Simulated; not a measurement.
**Where H_O puts its levels in the gap of ThTi2O6 (C2/m)**

Wanted: the transition levels of a hydrogen on a lattice site in ThTi2O6 (C2/m), from a cell of 36 host atoms with 1 O taken out and 1 H put in.

Main program and level: unnamed code; place-levels on PBEsol runs: charge-transition levels and formation energies with image-charge correction and potential alignment at the atomic sites.

## 1. The structure

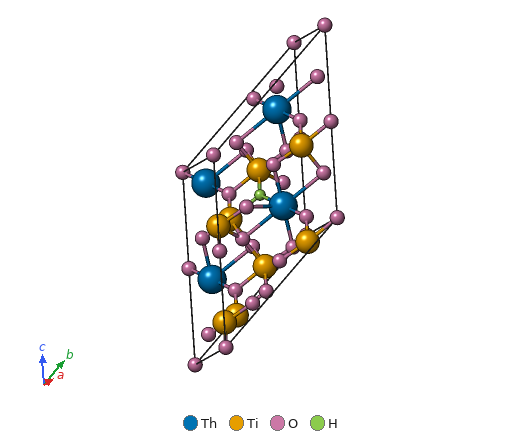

Start, viewed slightly off an axis; thorium blue, titanium orange, oxygen pink, hydrogen green. Bonds to atoms that aren't drawn are left out. Some periodic images of atoms are drawn too.

The cell holds 36 atoms: 4 Th, 8 Ti, 23 O and 1 H. Its edges and angles: a = 7.981 Å, b = 8.814 Å, c = 10.563 Å, α = 47.6°, β = 103.6°, γ = 77.8°. It derives from ThTi2O6 (space group C2/m). Nearest the centre at fractional (0.332, 0.357, 0.668): H30 at 0.00 Å, Ti6 at 1.85 Å, Ti10 at 2.04 Å, Th4 at 2.31 Å, O26 at 2.45 Å, O14 at 2.70 Å, O22 at 2.74 Å, O20 at 2.96 Å.

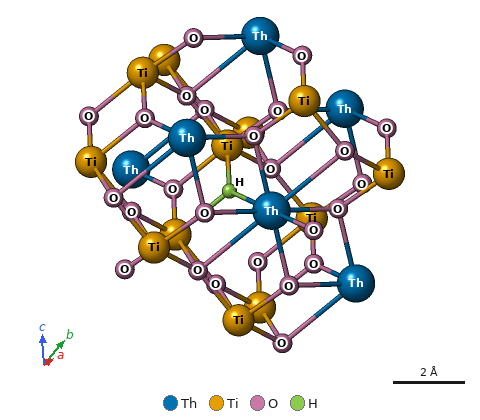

The atoms within 5 Å of the centre.

Screening for the image-charge correction: ε∞ = principal values (5.17, 5.68, 5.77), ε0 = principal values (19.82, 32.71, 40.56), from a response run on this crystal (DFPT, PBEsol) at that run's own cell.

The cell's shortest repeat is 7.6 Å.

## 2. Charge states

A transition level is the Fermi level at which two charge states cost the same, so each charge needs its own total energy, at its own relaxed structure.

Each atom starts 0.05 Å or so off its site in a random direction: a symmetric start keeps its symmetry, and would miss off-centre moves and Jahn–Teller distortions. Forces are taken at the zone centre alone. The cell holds 1 electron more than the neutral one, with a uniform background that keeps it neutral on the whole.

The sampling was tested on the host first: at the k-points planned (1x1x1 Gamma-centred) its energy lies -0.003 eV an atom from the dense-mesh value, under the bound of 0.02 eV set for this test; that bounds the host's error, not the defect's.

One state's input; the others differ in charge, spin, start and seed, and in occupations where the table says so.

qm1.relax/input.yaml reads:

```yaml
crystal:
  lattice:
    - [-3.45695774, 3.80888117, 6.10237133]
    - [6.39536449, 0.0, 6.06550118]
    - [9.85232223, 3.80888117, -0.03687014]
  atoms:
    - { symbol: Th, position: [0.0, 0.0, 0.0] }
    - { symbol: Th, position: [0.0, 0.0, 0.5] }
    - { symbol: Th, position: [0.5, 0.5, 0.0] }
    - { symbol: Th, position: [0.5, 0.5, 0.5] }
    - { symbol: Ti, position: [0.21492243, 0.39172326, 0.28507757] }
    - { symbol: Ti, position: [0.21492243, 0.39172326, 0.78507757] }
    - { symbol: Ti, position: [0.71492243, 0.89172326, 0.28507757] }
    - { symbol: Ti, position: [0.71492243, 0.89172326, 0.78507757] }
    - { symbol: Ti, position: [0.28507757, 0.10827674, 0.21492243] }
    - { symbol: Ti, position: [0.28507757, 0.10827674, 0.71492243] }
    - { symbol: Ti, position: [0.78507757, 0.60827674, 0.21492243] }
    - { symbol: Ti, position: [0.78507757, 0.60827674, 0.71492243] }
    - { symbol: O, position: [0.43689662, 0.16078592, 0.06310338] }
    - { symbol: O, position: [0.43689662, 0.16078592, 0.56310338] }
    - { symbol: O, position: [0.93689662, 0.66078592, 0.06310338] }
    - { symbol: O, position: [0.93689662, 0.66078592, 0.56310338] }
    - { symbol: O, position: [0.06310338, 0.33921408, 0.43689662] }
    - { symbol: O, position: [0.06310338, 0.33921408, 0.93689662] }
    - { symbol: O, position: [0.56310338, 0.83921408, 0.43689662] }
    - { symbol: O, position: [0.56310338, 0.83921408, 0.93689662] }
    - { symbol: O, position: [0.27434707, 0.61943501, 0.22565293] }
    - { symbol: O, position: [0.27434707, 0.61943501, 0.72565293] }
    - { symbol: O, position: [0.77434707, 0.11943501, 0.22565293] }
    - { symbol: O, position: [0.77434707, 0.11943501, 0.72565293] }
    - { symbol: O, position: [0.16786483, 0.14309006, 0.33213517] }
    - { symbol: O, position: [0.16786483, 0.14309006, 0.83213517] }
    - { symbol: O, position: [0.66786483, 0.64309006, 0.33213517] }
    - { symbol: O, position: [0.66786483, 0.64309006, 0.83213517] }
    - { symbol: O, position: [0.33213517, 0.35690994, 0.16786483] }
    - { symbol: O, position: [0.33213517, 0.35690994, 0.66786483] }
    - { symbol: O, position: [0.83213517, 0.85690994, 0.16786483] }
    - { symbol: O, position: [0.83213517, 0.85690994, 0.66786483] }
    - { symbol: O, position: [0.22565293, 0.88056499, 0.27434707] }
    - { symbol: O, position: [0.22565293, 0.88056499, 0.77434707] }
    - { symbol: O, position: [0.72565293, 0.38056499, 0.27434707] }
    - { symbol: O, position: [0.72565293, 0.38056499, 0.77434707] }
  supercell: [1, 1, 1]
  defects: [{ substitution: { at: 29, symbol: H } }]
total_charge: -1
basis:
  ecutwfc: 420
  xc_grid: 2
hamiltonian:
  xc: pbesol
kpoints:
  mp_grid: { grid: [1, 1, 1] }
scf:
  occupations: { method: fixed }
  max_iter: 80
output:
  forces: true
  charged_corrections:
    epsilon: [[5.55, 0.0, 0.29], [0.0, 5.68, 0.0], [0.29, 0.0, 5.39]]
    static_epsilon: [[24.63, 0.0, 6.23], [0.0, 40.56, 0.0], [6.23, 0.0, 27.9]]
relax:
  f_tol: 0.02
  max_steps: 80
  random_displacement: { amplitude: 0.05, seed: 4270 }
checkpoint:
  write: "../qm1.relax.run"
  compress: false
  write_wavefunctions: true
  write_every: 100000
```

On the command line:

```console
$ dft run input.yaml --threads 4 --pin off --max-ram 7536MiB --backend cpu --events-out ev --progress --plain --runs-dir out
```

Defect states can disperse in a cell of this size, so the energy is taken again at a 2×2×2 shifted mesh, on the relaxed structure.

The run of this state that the levels use, under PBEsol:

qm1.point/input.yaml reads:

```yaml
crystal:
  checkpoint: "../qm1.relax.run"
  host: checkpoint
total_charge: -1
basis:
  ecutwfc: 420
  xc_grid: 2
hamiltonian:
  xc: pbesol
kpoints:
  mp_grid: { grid: [2, 2, 2], shift: [0.5, 0.5, 0.5] }
scf:
  occupations: { method: fermi_dirac, width: 0.01 }
  max_iter: 80
output:
  forces: true
  eigenvalues: true
  charged_corrections:
    epsilon: [[5.55, 0.0, 0.29], [0.0, 5.68, 0.0], [0.29, 0.0, 5.39]]
    static_epsilon: [[24.63, 0.0, 6.23], [0.0, 40.56, 0.0], [6.23, 0.0, 27.9]]
    defect_position: [0.332135, 0.35691, 0.667865]
  eigenstates: { localisation: true }
  populations: true
  band_densities: [{ bands: [v1, v1] }, { bands: [c1, c1] }]
  write_density: true
  write_potential: true
  volumetric_format: npy
checkpoint:
  read: "../qm1.relax.run"
  write: "../qm1.point.run"
  compress: false
  write_wavefunctions: false
  write_every: 100000
```

Relaxations under PBEsol at the zone centre alone; times on 4 threads of Arm Neoverse V1, shared host:

| charge | moment (μB) | occupations | outcome | steps | largest displacement against the far atoms (Å) | time |
| --- | --- | --- | --- | --- | --- | --- |
| −1 | 0 | fixed | converged | 11 | 0.20 | 29 s |
| 0 | 1 | fixed | converged | 10 | 0.18 | 51 s |
| +1 | 0 | fixed | converged | 9 | 0.18 | 20 s |
| +2 | 1 | fixed | converged | 9 | 0.24 | 45 s |
| −1 | 2 | fixed | converged | 12 | 0.20 | 85 s |

Single points under PBEsol at a 2×2×2 shifted mesh; times on 4 threads of Arm Neoverse V1, shared host:

| charge | moment (μB) | occupations | outcome | time |
| --- | --- | --- | --- | --- |
| −1 | 0 | fermi-dirac | converged | 31 s |
| 0 | 1 | fermi-dirac | converged | 88 s |
| +1 | 0 | fermi-dirac | converged | 27 s |
| +2 | 1 | fermi-dirac | converged | 63 s |
| −1 | 2 | fermi-dirac | converged | 69 s |

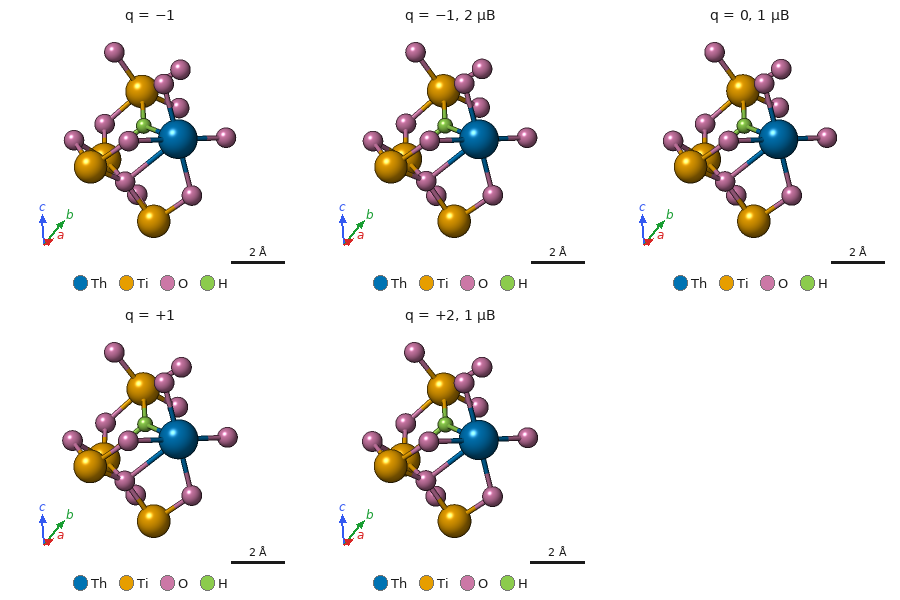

The structures near the centre after relaxation with PBEsol, by charge.

Distances (Å) from H30 to the nearest atoms after relaxation with PBEsol:

| charge | moment (μB) | 1. | 2. | 3. | 4. | 5. | 6. |
| --- | --- | --- | --- | --- | --- | --- | --- |
| −1 | 0 | Ti 1.90 | Ti 2.01 | O 2.31 | Th 2.40 | O 2.57 | O 2.61 |
| −1 | 2 | Ti 1.90 | Ti 2.03 | O 2.31 | Th 2.40 | O 2.55 | O 2.63 |
| 0 | 1 | Ti 1.90 | Ti 2.05 | O 2.32 | Th 2.40 | O 2.56 | O 2.62 |
| +1 | 0 | Ti 1.92 | Ti 2.11 | O 2.30 | Th 2.41 | O 2.58 | O 2.61 |
| +2 | 1 | Ti 1.90 | Ti 2.12 | O 2.29 | Th 2.42 | O 2.55 | O 2.61 |

## 3. place-levels, PBEsol

A charged cell interacts with its images and the background, and its potential has another zero than the host's. place-levels removes the first by a point-charge model, screened by the static dielectric constant since the ions have relaxed around the charge, and the second by comparing potentials at atoms far from the defect.

The host is a run of the defect-free crystal in the same cutoffs, grids and k-points, so that basis and sampling errors cancel in part in the differences. Its band edges come from a run of the primitive cell that searches the zone for them. The host is run in a cell of 18 atoms on a matching mesh. Chemical potentials are energies per atom of O (O2 molecule) and H (H2 molecule), run with the same functional and cutoff.

levels.point.yaml reads:

```yaml
host:
  run: host.point.run
  levels_from: { run: edges.point.run }
states: [qm1.point.run, q0_M1.point.run, qp1.point.run, qp2_M1.point.run, qm1_M2.point.run]
geometry_from:
  qm1.point.run: qm1.relax.run
  q0_M1.point.run: q0_M1.relax.run
  qp1.point.run: qp1.relax.run
  qp2_M1.point.run: qp2_M1.relax.run
  qm1_M2.point.run: qm1_M2.relax.run
  host.point.run: host.relax.run
chemical_potentials:
  O:
    energy: -558.282649
    dataset: "<sha256 of the dataset>"
  H:
    energy: -15.609288
    dataset: "<sha256 of the dataset>"
epsilon:
  - [5.55, 0.0, 0.29]
  - [0.0, 5.68, 0.0]
  - [0.29, 0.0, 5.39]
static_epsilon:
  - [24.63, 0.0, 6.23]
  - [0.0, 40.56, 0.0]
  - [6.23, 0.0, 27.9]
vertical:
  - { from: qm1.point.run, to: qm1.point_neutral.run }
  - { from: qp1.point.run, to: qp1.point_neutral.run }
  - { from: qp2_M1.point.run, to: qp2_M1.point_neutral.run }
  - { from: qm1_M2.point.run, to: qm1_M2.point_neutral.run }
```

On the command line:

```console
$ dft place-levels levels.point.yaml -- --threads 4 --pin off --max-ram 7536MiB
```

Numbers of over 12 decimals in the logs are rounded to 6 here.

The program printed:

```text
[... repeated set-up lines and file paths are left out, and long positions are rounded to six places ...]
(+2/+1) 0.112 eV beneath the valence edge (-0.152 eV without the band-filling correction), in the valence band
(+1/0) 2.976 eV above the valence edge (+3.058 eV without the band-filling correction), in the conduction band; not on the lower envelope
(0/-1) 2.970 eV above the valence edge (+3.161 eV without the band-filling correction), 0.000 eV under the conduction edge; not on the lower envelope
(+1/-1) 2.973 eV above the valence edge (+3.109 eV without the band-filling correction), in the conduction band: charges between them are lowest nowhere
formation energy of charge +2: +1.762 eV with the Fermi level at the valence edge
formation energy of charge +1: +1.649 eV with the Fermi level at the valence edge
formation energy of charge 0: +4.625 eV with the Fermi level at the valence edge
formation energy of charge -1: +7.596 eV with the Fermi level at the valence edge
vertical -1 to 0: no energy, since no alignment is typed
  the change from vertical[0].from (qm1.point.run) to vertical[0].to (qm1.point_neutral.run): by its potential at epsilon [[5.55, 0, 0.29], [0, 5.68, 0], [0.29, 0, 5.39]] it stands at 0.266 0.247 0.727, with an rms radius of about 4.2 Å (2.6 2.1 2.6 Å across [...]
vertical +1 to 0: no energy, since no alignment is typed
  the change from vertical[1].from (qp1.point.run) to vertical[1].to (qp1.point_neutral.run): by its potential at epsilon [[5.55, 0, 0.29], [0, 5.68, 0], [0.29, 0, 5.39]] it stands at 0.240 0.346 0.758, with an rms radius of about 3.4 Å (2.0 1.9 2.0 Å across [...]
vertical +2 to 0: no energy, since no alignment is typed
  the change from vertical[2].from (qp2_M1.point.run) to vertical[2].to (qp2_M1.point_neutral.run): by its potential at epsilon [[5.55, 0, 0.29], [0, 5.68, 0], [0.29, 0, 5.39]] it stands at 0.265 0.340 0.734, with an rms radius of about 3.5 Å (2.1 1.9 2.1 Å [...]
vertical -1 to 0: no energy, since no alignment is typed
  the change from vertical[3].from (qm1_M2.point.run) to vertical[3].to (qm1_M2.point_neutral.run): by its potential at epsilon [[5.55, 0, 0.29], [0, 5.68, 0], [0.29, 0, 5.39]] it stands at 0.254 0.307 0.749, with an rms radius of about 4.2 Å (2.5 2.3 2.5 Å [...]
  edges by pbesol of host.levels_from (edges.point.run), its mesh sampled to repeats of 30.47 Å (the valence edge +0.162 eV and the conduction edge -0.188 eV from those of the host's own run), gap 2.970 eV; the host is sampled to repeats of 15.96 Å
  the defect's cells are sampled to repeats of 15.96 Å, like sampling
  charge +2: -85009.6201 eV with its correction of -0.276 eV, at epsilon [[24.63, 0, 6.23], [0, 40.56, 0], [6.23, 0, 27.9]], aligned at sites: -0.3127 eV, mean over 19 atomic sites at or beyond 3.81 Å from the host's site at [0.3323, 0.3558, 0.6677] by the [...]
  states[3] (qp2_M1.point.run): levels filled in part (TS 0.005 eV): its energy is of no whole electron's
  charge +1: -85001.2312 eV with its correction of -0.115 eV, at epsilon [[24.63, 0, 6.23], [0, 40.56, 0], [6.23, 0, 27.9]], aligned at sites: -0.2029 eV, mean over 19 atomic sites at or beyond 3.81 Å from the host's site at [0.3323, 0.3558, 0.6677] by the [...]
  charge 0: +0.000 eV for its dipole among its images, +0.000 omitted
  charge -1: -84977.9307 eV with its correction of +0.067 eV, at epsilon [[24.63, 0, 6.23], [0, 40.56, 0], [6.23, 0, 27.9]], aligned at sites: +0.0206 eV, mean over 19 atomic sites at or beyond 3.81 Å from the host's site at [0.3323, 0.3558, 0.6677] by the [...]
  charge -1: states[0] (qm1.point.run) stands 0.126 eV higher, with a moment of 0.00 μB against 2.00
  states[0] (qm1.point.run): levels filled in part (TS 0.002 eV): its energy is of no whole electron's
  of states[3] (qp2_M1.point.run): it parts from the run at its places by a charge that spreads by about 1.9 Å along one vector (1 Å or more is wide), by its potential at epsilon [[5.55, 0, 0.29], [0, 5.68, 0], [0.29, 0, 5.39]], taken for that of held ions [...]
  of states[2] (qp1.point.run): it parts from the run at its places by a charge that spreads by about 1.9 Å along one vector (1 Å or more is wide), by its potential at epsilon [[5.55, 0, 0.29], [0, 5.68, 0], [0.29, 0, 5.39]], taken for that of held ions (one [...]
  of states[1] (q0_M1.point.run): a band-filling correction moves a carrier to the host's band edge, which changes its energy by -0.082 eV; [...]
  of states[4] (qm1_M2.point.run): it parts from the run at its places by a charge that spreads by about 2.3 Å along one vector (1 Å or more is wide), by its potential at epsilon [[5.55, 0, 0.29], [0, 5.68, 0], [0.29, 0, 5.39]], taken for that of held ions [...]
  of states[0] (qm1.point.run): it parts from the run at its places by a charge that spreads by about 2.6 Å along one vector (1.2 Å or more is wide), by its potential at epsilon [[5.55, 0, 0.29], [0, 5.68, 0], [0.29, 0, 5.39]], taken for that of held ions [...]
  vertical[0].from (qm1.point.run): levels filled in part (TS 0.002 eV): its energy is of no whole electron's
  of vertical[0].from (qm1.point.run): its displacements don't fall off away from the defect: farther atoms stand 0.103 Å off the host's places. [...]
  of vertical[0].to (qm1.point_neutral.run): its displacements don't fall off away from the defect: farther atoms stand 0.103 Å off the host's places. [...]
  of vertical[1].from (qp1.point.run): its displacements don't fall off away from the defect: farther atoms stand 0.058 Å off the host's places. [...]
  vertical[1].to (qp1.point_neutral.run): levels filled in part (TS 0.006 eV): its energy is of no whole electron's
  of vertical[1].to (qp1.point_neutral.run): its displacements don't fall off away from the defect: farther atoms stand 0.058 Å off the host's places. [...]
  vertical[2].from (qp2_M1.point.run): levels filled in part (TS 0.005 eV): its energy is of no whole electron's
  of vertical[2].from (qp2_M1.point.run): its displacements don't fall off away from the defect: farther atoms stand 0.053 Å off the host's places. [...]
  vertical[2].to (qp2_M1.point_neutral.run): levels filled in part (TS 0.004 eV): its energy is of no whole electron's
  of vertical[2].to (qp2_M1.point_neutral.run): its displacements don't fall off away from the defect: farther atoms stand 0.053 Å off the host's places. [...]
  of vertical[3].from (qm1_M2.point.run): its displacements don't fall off away from the defect: farther atoms stand 0.068 Å off the host's places. [...]
  vertical[3].to (qm1_M2.point_neutral.run): levels filled in part (TS 0.001 eV): its energy is of no whole electron's
  of vertical[3].to (qm1_M2.point_neutral.run): its displacements don't fall off away from the defect: farther atoms stand 0.068 Å off the host's places. [...]
```

Elapsed: 0.5 s, on 4 threads of Arm Neoverse V1, shared host.

Levels between the charges placed, in eV above the valence top:

|  | gap (eV) | (+2/+1) | (+1/0) | (0/−1) |
| --- | --- | --- | --- | --- |
| PBEsol | 2.97 | -0.11 | 2.98 | 2.97 |

Corrections by state:

| charge | moment (μB) | image terms and alignment (eV) | band filling (eV) | ε used | over the lowest of its charge, as the program ranks them, band filling apart (eV) |
| --- | --- | --- | --- | --- | --- |
| +2 | 1.0 | -0.276 | -0.040 | principal values (19.82, 32.71, 40.56) | 0.000 |
| +1 | 0.0 | -0.115 | - | principal values (19.82, 32.71, 40.56) | 0.000 |
| 0 | 1.0 | 0.000 | -0.082 | - | 0.000 |
| −1 | 2.0 | 0.067 | -0.273 | principal values (19.82, 32.71, 40.56) | 0.000 |
| −1 | 0.0 | 0.061 | - | principal values (19.82, 32.71, 40.56) | 0.126 |

The charged structures listed were also run neutral, and place-levels reads from each pair, by the potential or the spins, how wide the charge is by which they differ; that can be the carrier of either run.

| charge | rms radius (Å) | spread where it is widest against the cell (Å) | wide from (Å) | reading |
| --- | --- | --- | --- | --- |
| +2 | 3.5 | 1.87 | 0.97 | wide |
| +1 | 3.4 | 1.85 | 0.97 | wide |
| −1 | 4.2 | 2.32 | 0.97 | wide |

The neutral runs of these pairs need not share the spin of the lowest neutral state, and very wide values only mean spread over the cell.

From the program's caveats on the states, each cut to its opening words:

- charge +2 (1 μB), +1: it parts from the run at its places by a charge that spreads by about 1.9 Å along one vector (1 Å or more is wide), by its potential at epsilon [[5.55, 0, [...]
- charge +2 (1 μB): a band-filling correction moves a carrier to the host's band edge, which changes its energy by -0.040 eV
- charge +2 (1 μB): the host's ions (past the first shell or, of a walk that freed a part, those that it held) aren't shown at rest: they stand up to 0.211 Å off their sites, 0.70 [...]
- charge +2 (1 μB): its sublattices stand up to 0.0673 Å off the host's, which by the two runs' forces adds about +0.04 eV to its energy against the host's, and moves the band [...]
- charge +2 (1 μB): its displacements don't fall off away from the defect: farther atoms stand 0.053 Å off the host's places
- charge +1: its alignment with the host at atomic sites is doubtful: the mean over the far sites moves by -0.0705 eV from their farther parts to their nearer, more than [...]
- charge +1: its displacements don't fall off away from the defect: farther atoms stand 0.058 Å off the host's places
- charge 0 (1 μB): a band-filling correction moves a carrier to the host's band edge, which changes its energy by -0.082 eV
- charge 0 (1 μB): its alignment with the host at atomic sites is doubtful: the mean over the far sites moves by -0.0563 eV from their farther parts to their nearer, more than [...]
- charge 0 (1 μB): its displacements don't fall off away from the defect: farther atoms stand 0.075 Å off the host's places
- charge −1 (2 μB): it parts from the run at its places by a charge that spreads by about 2.3 Å along one vector (1 Å or more is wide), by its potential at epsilon [[5.55, 0, [...]
- charge −1 (2 μB): a band-filling correction moves a carrier to the host's band edge, which changes its energy by -0.273 eV
- charge −1 (2 μB): its alignment with the host at atomic sites is doubtful: the mean over the far sites moves by -0.1619 eV from their farther parts to their nearer, more than [...]
- charge −1 (2 μB): the host's ions (past the first shell or, of a walk that freed a part, those that it held) aren't shown at rest: they stand up to 0.175 Å off their sites, 0.99 [...]

Chemical potentials of the elements' reference phases, run alike. Formation energies (elemental references), with the Fermi level at the valence top and at the conduction bottom (gap 2.97 eV):

| charge | at valence top (eV) | at conduction bottom (eV) | correction included (eV) |
| --- | --- | --- | --- |
| +2 | 1.76 | 7.70 | -0.32 |
| +1 | 1.65 | 4.62 | -0.12 |
| 0 | 4.63 | 4.63 | -0.08 |
| −1 | 7.60 | 4.63 | -0.21 |

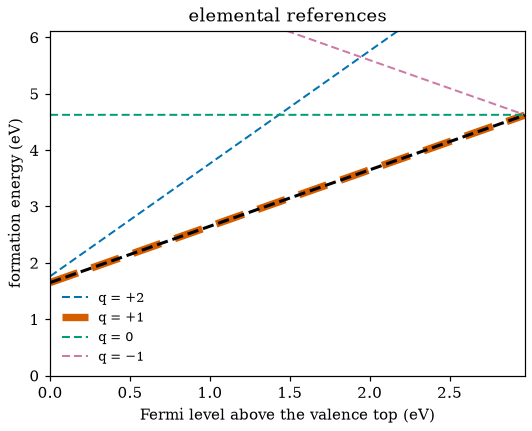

Formation energy against Fermi level; the thick line follows the lowest charge state.

(Part 1 of 2 ends here.)

[Logs are printed without paths, hosts, clocks, repeated set-up lines and the standing remarks that a program may print on its own settings, such as how far it seeks lower states.]

[Hosts, paths, dates, database ids (printed as entryN), source tags and the programs' standing remarks are cut or masked in the printed files.]

[Where a table of states has a column of steps, it counts the stored structures, which are thinned; the runs took as many ionic steps or more.]

[A defect's name tells the site on which it was built; relaxed atoms can leave that site.]

[For some hosts the program warned that the k-mesh of the response run may be too coarse for force constants and the static dielectric constant; such warnings are not shown here.]
